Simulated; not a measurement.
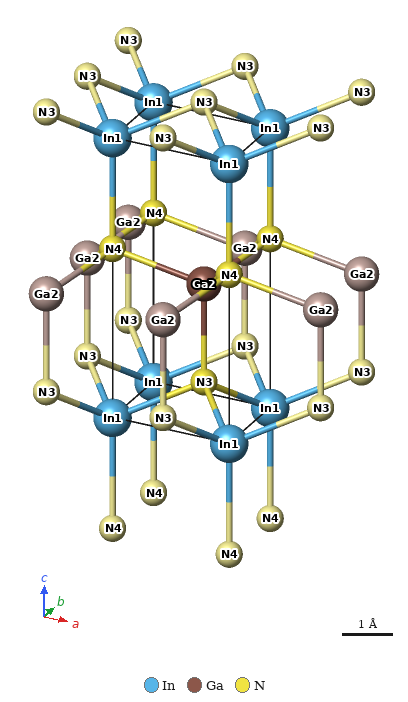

Figure 1. The input geometry (ball-and-stick view of the cell of the calculation, seen slightly off an axis; neighbours outside the cell are drawn fainter; atoms are numbered from 1 in the order of the input). Near neighbours in the crystal (not all of them lie inside the picture): In has 4 N at 2.09 to 2.28 Å; Ga has 4 N at 2.00 to 2.02 Å; N has 1 Ga at 2.02 Å and 3 In at 2.09 Å; N has 3 Ga at 2.00 Å and 1 In at 2.28 Å.

Single-point calculation of InGaN2

The run: single-point calculation of InGaN2 (P3m1, 4 atoms in the cell). Method and program: DFT PBE, scalar-relativistic, plane waves, PAW, PAW set soft_1, no spin polarisation.

The structure derives from a Materials Project entry. Figures and captions count atoms from 1; the log counts them from 0 in places.

## The input
```yaml
crystal:
  lattice:
    - [3.2945, 0.0, 0.0]
    - [-1.64725, 2.8531206928, 0.0]
    - [0.0, 0.0, 5.7835]
  atoms:
    - { symbol: In, position: [0.0, 0.0, 0.9977563084] }
    - { symbol: Ga, position: [0.6666666667, 0.3333333333, 0.4955191218] }
    - { symbol: "N", position: [0.6666666667, 0.3333333333, 0.145558828] }
    - { symbol: "N", position: [0.0, 0.0, 0.6027647418] }
basis:
  ecutwfc: 520.0
kpoints:
  mp_grid: { grid: [12, 12, 6] }
hamiltonian:
  xc: pbe
  pseudopotentials: { kind: paw, paw: { folder: soft_1 } }
scf:
  occupations: { method: gaussian, width: 0.03 }
output:
  forces: true
  stress: true
  eigenvalues: true
  write_density: true
  write_potential: true
  elf: true
  volumetric_format: npy
```

Machine: 1 thread of Arm Neoverse N1, 98 GiB of memory available, shared host.

Launched with:
```bash
dft run input.yaml --threads 1 --pin off --max-ram 2048MiB --backend cpu --events-out ev --progress --plain --runs-dir out
```

## The program's output
```
Engine: dft, aarch64-unknown-linux-gnu
Pseudopotentials: kind: paw
Pseudopotential: In, paw, valence charge 13, recommended cutoff 420 eV (normal), [file]
Pseudopotential: Ga, paw, valence charge 13, recommended cutoff 420 eV (normal), [file]
Pseudopotential: N, paw, valence charge 5, recommended cutoff 420 eV (normal), [file]
Functional definition: PBE
  parameter kappa = 0.804
  parameter beta = 0.06672455060314922
  exchange = pbe_x(kappa = kappa, mu = beta*pi^2/3)
  correlation = pbe_c(beta = beta)
Crystal: 4 atoms, lattice volume = 54.363 Å³
Basis set: ecut = 520 eV, 1461 PW (Γ), exchange–correlation on 50×50×90 points (8 copies of the dense FFT grid, shifted against one another)
Bands: 22, of which v1, the nominal top of the filled ones, is band 18 counted from 1 (17 counted from 0)
Symmetry: 6 space group operations
Space group: P3m1 (ITA 156), of the structure as read, at distance tolerance 3.8e-5 Å
k-points: 100 of 864 (time reversal used)
Non-local potential: In, projectors of the file, l = 0: 2, l = 1: 2, l = 2: 2, l = 3: 1
Non-local potential: Ga, projectors of the file, l = 0: 2, l = 1: 2, l = 2: 3, l = 3: 1
Non-local potential: N, projectors of the file, l = 0: 2, l = 1: 2, l = 2: 1
PAW form: soft (Blöchl's): semilocal exchange-correlation on the pseudo side does not see the compensation charge
PAW one-centre angular grid: In, 590 points (default); XC on 64 Gauss nodes
PAW one-centre angular grid: Ga, 590 points (default); XC on 64 Gauss nodes
PAW one-centre angular grid: N, 110 points (default); XC on 64 Gauss nodes
Initial density: superposition of atomic densities (chi_scale 0.1, normalization cell, long waves kept (reshape's long-wave potential 0.09 eV rms))
Initial wavefunctions: pseudopotential atomic-orbital guess
Functional: x = pbe(κ = 0.804, μ = 0.2195149727645171), c = pbe(β = 0.06672455060314922)
SCF iter   1: F=—  HF=-10150.360167 eV  |F-HF|=—  |Δ(HF+E_count)|=         —  Δρ=8.96e-2  dr2=4.74e0  ethr=3.10e-3  ⟨swp⟩=5.3  Hψ=9892  notcnv=0
preconditioner: auto → Resta (q_TF=auto, 2.547 Å⁻¹)  ε∞=4.7  [insulator: Δε(μ)=1.047 eV  Ē_g=15.679 eV  σ=0.030 eV  W_gap=1.00  n_scr=22 (ndim 8)  ℏωp=30.2 eV  f_vac=0.000  D(μ)=0.00/eV (n_scr^D=0)  ε∞_Penn≈4.7]
SCF iter   2: F=—  HF=-10149.395612 eV  |F-HF|=—  |Δ(HF+E_count)|=   9.65e-1  Δρ=4.29e-2  dr2=1.03e0  ethr=3.10e-3  ⟨swp⟩=2.1  Hψ=3966  notcnv=0
SCF iter   3: F=—  HF=-10149.156857 eV  |F-HF|=—  |Δ(HF+E_count)|=   2.39e-1  Δρ=8.25e-3  dr2=3.38e-2  ethr=2.86e-3  ⟨swp⟩=2.0  Hψ=3097  notcnv=0
SCF iter   4: F=—  HF=-10149.159306 eV  |F-HF|=—  |Δ(HF+E_count)|=   2.45e-3  Δρ=3.05e-3  dr2=3.23e-3  ethr=9.39e-5  ⟨swp⟩=2.0  Hψ=5077  notcnv=0
SCF iter   5: F=—  HF=-10149.158515 eV  |F-HF|=—  |Δ(HF+E_count)|=   7.90e-4  Δρ=1.02e-3  dr2=6.85e-4  ethr=8.97e-6  ⟨swp⟩=2.0  Hψ=4374  notcnv=0
SCF iter   6: F=—  HF=-10149.158920 eV  |F-HF|=—  |Δ(HF+E_count)|=   4.04e-4  Δρ=3.06e-4  dr2=6.61e-5  ethr=1.90e-6  ⟨swp⟩=2.0  Hψ=4064  notcnv=0
SCF iter   7: F=—  HF=-10149.158979 eV  |F-HF|=—  |Δ(HF+E_count)|=   5.92e-5  Δρ=7.43e-5  dr2=3.52e-6  ethr=1.83e-7  ⟨swp⟩=2.0  Hψ=3915  notcnv=0
SCF iter   8: F=—  HF=-10149.158983 eV  |F-HF|=—  |Δ(HF+E_count)|=   4.20e-6  Δρ=1.61e-5  dr2=1.73e-7  ethr=9.79e-9  ⟨swp⟩=2.3  Hψ=3928  notcnv=0
SCF iter   9: F=-10149.158983 eV  HF=-10149.158983 eV  |F-HF|=8.15e-9  |Δ(HF+E_count)|=   1.44e-7  Δρ=4.56e-6  dr2=1.07e-8  ethr=2.78e-10  ⟨swp⟩=9.1  Hψ=16432  notcnv=0
SCF 1 converged in 9 iterations: F = -10149.158983 eV  dr2 = 1.07e-8
  greatest PAW one-centre occupation: 0.995 electrons in one spin orbital (limit 2), on the Ga atom at site 1 (counted from 0), in its partial waves of l = 2
SCF converged after 9 iterations
Free energy (F): -10149.158983 eV
Harris-Foulkes:  -10149.158983 eV  (|F-HF|=8.15e-9)
Internal energy: -10149.158939 eV  (E = F + TS)
E sigma→0 (E₀):  -10149.158961 eV
Entropy (-TS):   -0.000044 eV (-0.011 meV/atom)
Fermi energy:    9.740820 eV
--- Per-component energies (eV) ---
  E_band       = -11.960625
  E_kinetic    = 586.976629
  E_local      = -2661.394936  (includes V_loc(G=0)·N_el)
  E_nonlocal   = 309.340697
  E_hartree    = 1392.077198
  E_xc         = -323.023320
  E_vxc        = -293.657532  (∫ρ·V_xc dr)
  E_paw        = -6464.531408  (= ΣΔE_a)
  E_vpaw       = -737.382763  (= ΣTr[D̂ρ^β])
  E_aug_tail   = -0.000091  (compensation charges beyond the density's cutoff)
  E_ewald      = -2988.603709
  E_smearing   = -0.000044  (= −TS)
  E_closure    = -0.000000  (closes the sum)
  Σ components = -10149.158983   (vs F -10149.158983, Δ=0.00e0)
--- Forces (eV/Å), atoms counted from 1 ---
  atom   1  In    -0.00000000     0.00000000    -0.74684894
  atom   2  Ga    -0.00000000     0.00000000    -0.41431006
  atom   3  N      0.00000000     0.00000000     0.84613739
  atom   4  N      0.00000000     0.00000000     0.31501250
  max |Σ_I F_I| component: 9.10e-6 eV/Å
--- Stress (GPa, compression-positive) ---
       10.166252      -0.000000      -0.000000
       -0.000000      10.166252       0.000000
       -0.000000       0.000000      -8.656966
  P = ⅓ Tr σ = 3.8918 GPa (38.918 kbar)
--- Band table (eV; the first three rows and the last of 100) ---
  k-point 0: bands = ["-5.6690", "-5.3830", "-4.1044", "-4.1044", "-4.0424", "-3.9371", "-3.9371", "-3.8594", "-3.8594", "-3.4390", "-3.4390", "-2.4211", "3.0230", "8.6617", "8.6617", "9.1795", "9.7200", "9.7200", "9.7496", "13.2846", "16.6775", "18.9165"]
  k-point 1: bands = ["-5.6420", "-5.3769", "-4.1043", "-4.1043", "-3.9969", "-3.9418", "-3.9418", "-3.8543", "-3.8543", "-3.4397", "-3.4397", "-2.6140", "3.3815", "8.1683", "8.6944", "8.6944", "9.6827", "9.6827", "10.6699", "13.2369", "16.5350", "18.5574"]
  k-point 2: bands = ["-5.5881", "-5.3629", "-4.1040", "-4.1040", "-3.9501", "-3.9501", "-3.8459", "-3.8452", "-3.8452", "-3.4411", "-3.4411", "-3.0369", "4.2944", "6.8661", "8.7685", "8.7685", "9.5995", "9.5995", "11.6825", "13.0460", "16.2252", "18.0046"]
  k-point 99: bands = ["-5.5826", "-5.1557", "-4.0198", "-3.9845", "-3.9685", "-3.9184", "-3.7394", "-3.5473", "-3.5279", "-3.5156", "-2.0423", "-1.1180", "3.6604", "4.4496", "5.5543", "6.1471", "7.7023", "8.1799", "14.5115", "14.6448", "15.3014", "16.5759"]
```

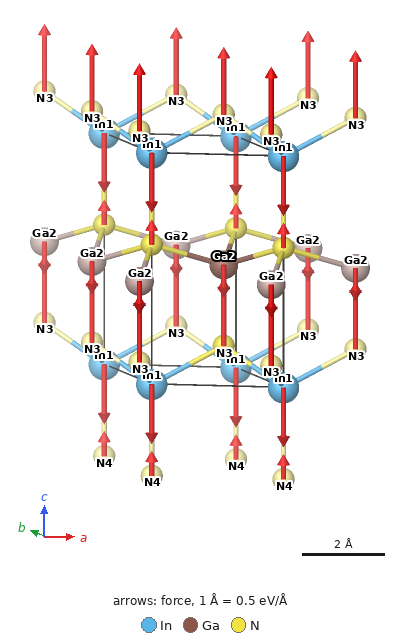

Figure 2. Forces on the atoms as red arrows (ball-and-stick view of the cell of the calculation, seen slightly off an axis; neighbours outside the cell are drawn fainter; atoms are numbered from 1 in the order of the input). The largest act on N3 (0.85 eV/Å); In1 (0.75 eV/Å); Ga2 (0.41 eV/Å); N4 (0.32 eV/Å). The geometry is not a stationary point of this energy.

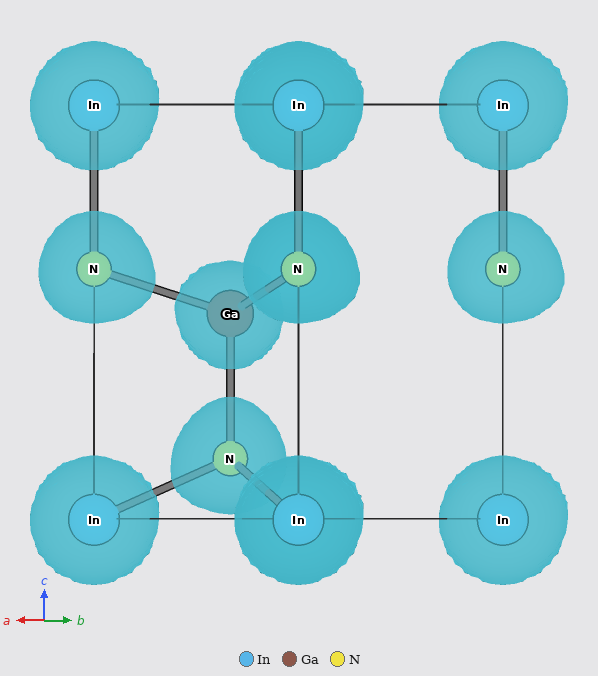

Figure 3. Isosurface of the valence electron density at 0.8 e/Å³ (cyan), seen along [110]. Sticks mark near contacts. The outline is the cell set on symmetry axes. At this value the density breaks into separate islands; it holds about 70 % of the electrons treated as valence (semicore included). It is pinched off along the Ga–N (2.00 Å), In–N (2.09 Å) and In–N (2.28 Å) contacts. On the grid the lowest density along these lines, outside the cores, is 0.64 e/Å³ (Ga–N, 2.00 Å), 0.65 e/Å³ (In–N, 2.09 Å) and 0.45 e/Å³ (In–N, 2.28 Å). Core electrons are frozen (PAW), so the fields are smoothed inside the atomic spheres.

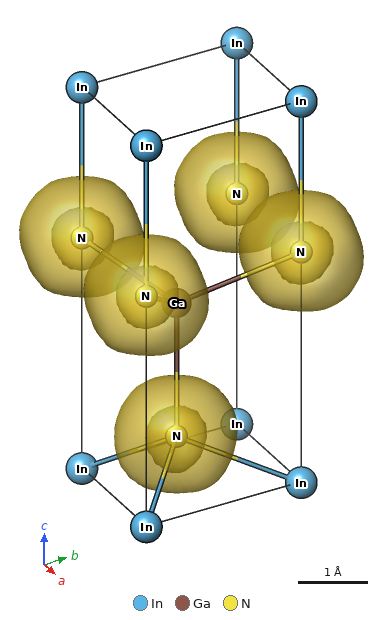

Figure 4. Isosurface of the ELF at 0.7 (yellow), seen slightly off an axis. Core shells and regions of very low density are left out. Sticks mark near contacts. The outline is the cell set on symmetry axes. Values along the shortest contacts: Ga–N (2.00 Å): the ELF is about 0.45 at the midpoint. In–N (2.09 Å): the ELF is about 0.25 at the midpoint.

## Key numbers

| quantity | value |
| --- | --- |
| outcome | converged |
| space group (tolerance 0.01 Å) | P3m1 (156) |
| electrons treated | 36 |
| free energy | −10149.1590 eV |
| Fermi energy | 9.741 eV |
| gap on the k-point mesh | 0.03 eV |
| pressure | 3.89 GPa |
| largest force (length of the vector) | 0.846 eV/Å |
| wall time | 44 s |
| peak memory | 0.43 GiB |
